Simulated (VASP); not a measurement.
# Density of states of ZnO

ZnO, hexagonal, space group P6₃mc (No. 186), a = 3.243 Å and c = 5.220 Å. An r²SCAN calculation by VASP (a plane-wave cutoff of 520 eV and 16 × 16 × 9 k-points). The cell was relaxed with r²SCAN. Zero is the top of the valence band.

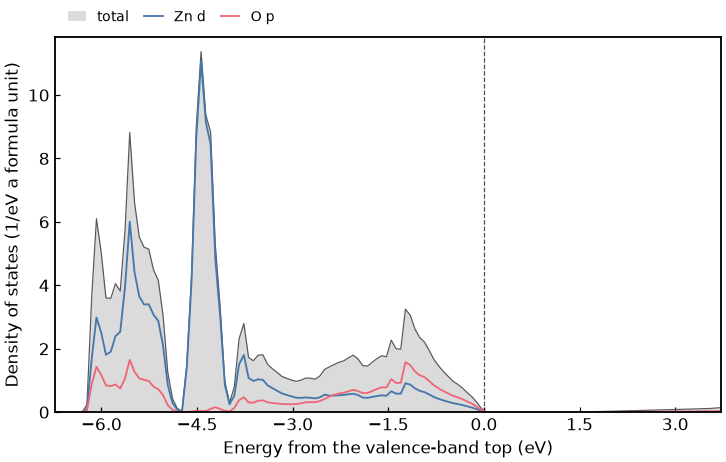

Between 0 and 1.22 eV the mesh has no states: that is the gap. The filled states reach without a break from zero down to about −6.2 eV and hold 16 electrons a formula unit; taken together they are mostly Zn d (about 60 %), then O p (20 %). The uppermost eV alone is a mix of O p (50 %) and Zn d (30 %). The run's other 2 electrons a formula unit lie deeper. Gaps from r²SCAN tend to fall short of measured ones. Just above the gap the states are so sparse that the curve seems empty up to about 2.9 eV. Shares are parts of the total, and like the curves by orbital they count only what lies inside spheres round the atoms.

Cost of the run (VASP, SCF and DOS, r2SCAN, ZnO, 4 atoms, k-mesh 16×16×9, cutoff 520 eV): 7.3 min of wall time on 2 MPI ranks of AMD EPYC 7R43 (Zen 3), shared host.
